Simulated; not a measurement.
# O on the F site in ScOF: how the atoms around it move

O on the F site in ScOF, a crystal with space group P2₁/c: neutral, in a supercell of 48 atoms whose total spin moment was set to 1 μB. The atoms were relaxed with LDA.

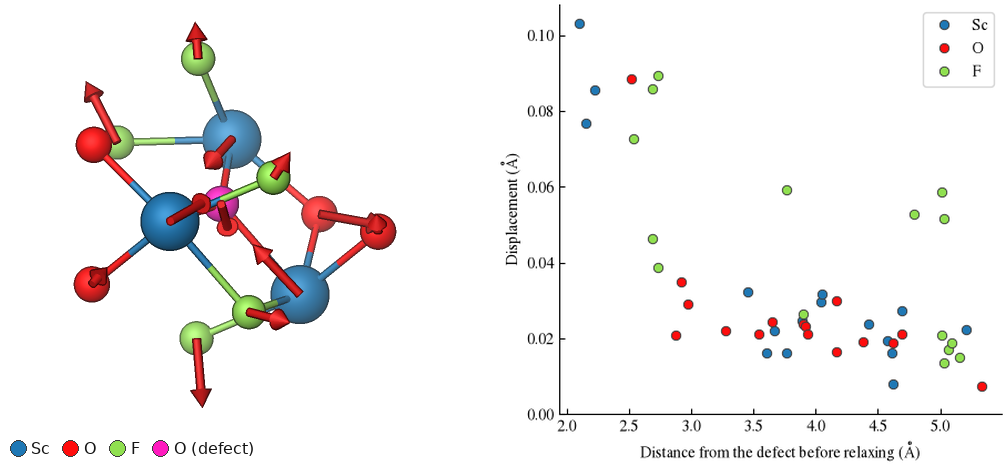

Left: the surroundings of the defect before relaxing, with arrows 15 times as long as the displacements. Right: how far each other atom moves.

The nearest neighbours of the O atom are three Sc. Their distance from it shrinks from 2.16 to 2.06 Å on average. The largest displacement of another atom is 0.10 Å; beyond 4.2 Å, half the shortest distance between a defect and its periodic image, no atom moves by more than 0.06 Å.

The run (relaxation of atoms, LDA, spin-polarised, Sc16O17F15, 48 atoms, k-mesh 1×1×1, cutoff 420 eV) took 1.8 min on 2 threads of Arm Neoverse V2, shared host.
